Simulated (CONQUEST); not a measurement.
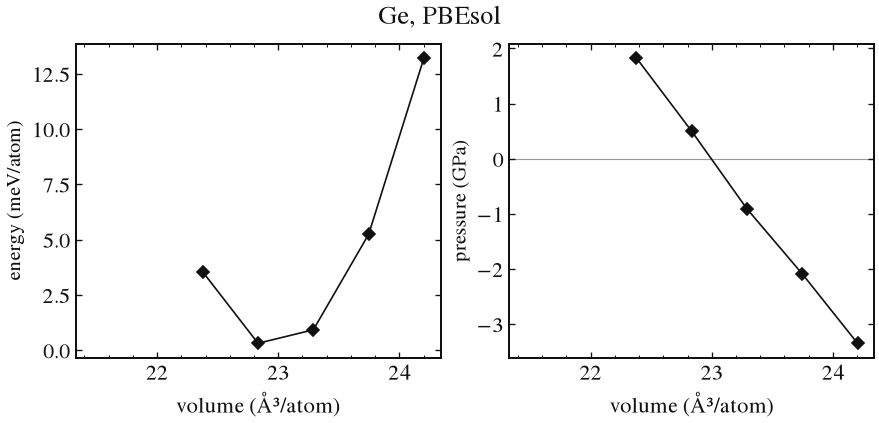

The picture above shows the energy and pressure against volume for Ge, space group P6_3/mmc (No. 194).

Cell as given: a = 3.998 Å, b = 6.599 Å, c = 6.924 Å, α = 90.00°, β = 90.00°, γ = 90.00°; 8 atoms.

How it was computed, with CONQUEST 1.3: DFT in numerical atomic orbitals with pseudopotentials, no spin polarisation; energies at scaled volumes of the given cell, shape and fractions fixed, counted from the fit's minimum, third-order Birch-Murnaghan fit. Level: PBEsol.

| setting | value |
| --- | --- |
| k mesh | 7×4×4 |
| occupations | Fermi–Dirac |
| smearing width | 0.05 eV |
| potentials | PseudoDojo NC PBEsol |
| program settings | basis DZP, grid points 40,64,72 |

The points at volume 21.46 Å³/atom and 21.92 Å³/atom are left out of the plot. What values does the calculation give there?

| volume (Å³/atom) | energy (meV/atom) | pressure (GPa) |
| --- | --- | --- |
| 21.46 | 24.02 | 5.47 |
| 21.92 | 11.12 | 3.59 |

Keep in mind: shape and atomic fractions are frozen while scaling, which makes layered, chain and framework solids too stiff.

The PBEsol equation of state behind this took 21 min on one thread of Intel Xeon at 2.5 GHz (Skylake/Cascade Lake). The host was shared with other jobs, which can slow a run.
